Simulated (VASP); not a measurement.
# The crystal structure of Ba

Barium (Ba) (space group Im3̄m, No. 229), with a = 5.077 Å. Cell and atoms were relaxed with r²SCAN in VASP.

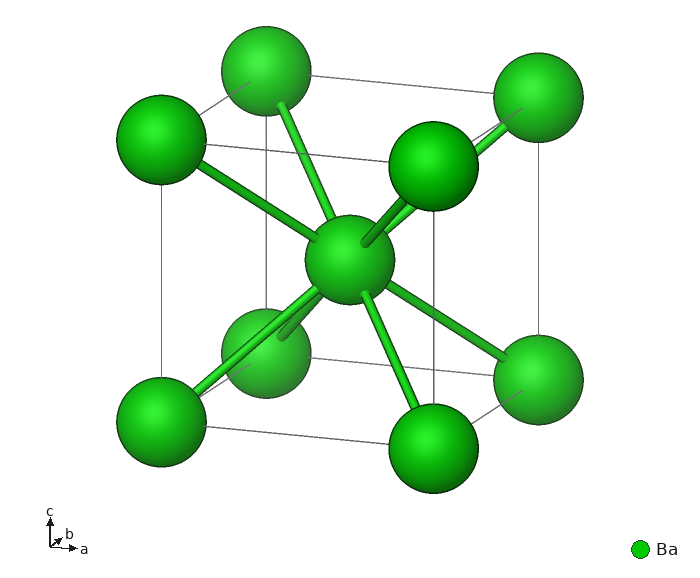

Thin lines mark the conventional cell.

Around each Ba lie eight Ba, at the corners of a regular cube, 4.40 Å away. Six more follow at 5.08 Å.

With 2 formula units in a cell of 130.9 Å³ the density is 3.49 g/cm³.

The run (VASP, cell relaxation, r2SCAN, Ba, 1 atom, k-mesh 12×12×12, cutoff 450 eV) took 1.9 min on 4 MPI ranks of Intel Xeon Platinum 8124M at 3.00GHz (Skylake/Cascade Lake), shared host.
